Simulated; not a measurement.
# Which axis? Three views of TlFe₃Te₃

TlFe₃Te₃ (space group P6₃/m, No. 176); a = 9.484 Å and c = 4.250 Å. The picture shows the structure after relaxing cell and atoms with PBE.

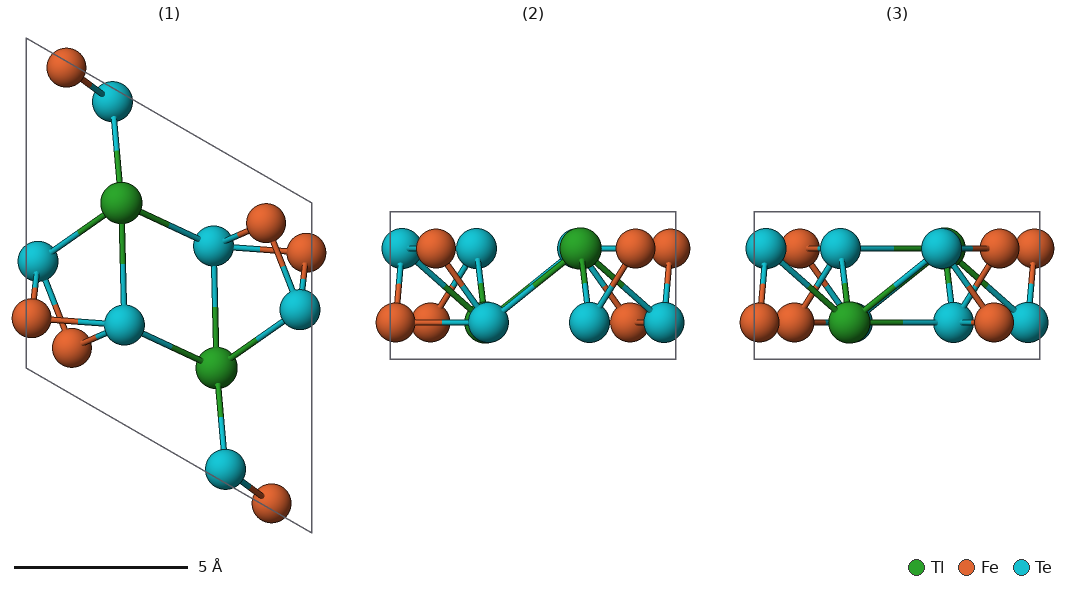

**Which panel looks down c?** Panel (1). Down c the outline of a hexagonal cell is a rhombus with angles of 60° and 120°, 9.48 Å on a side. The other two show rectangles of 8.21 by 4.25 Å, since a and b make an angle of 120° and so one of them is seen foreshortened.

Measured cost: 4.2 min on 4 threads of Arm Neoverse V2, shared host (cell relaxation, PBE, spin-polarised, TlFe3Te3, 14 atoms, k-mesh 3×3×6, cutoff 420 eV).
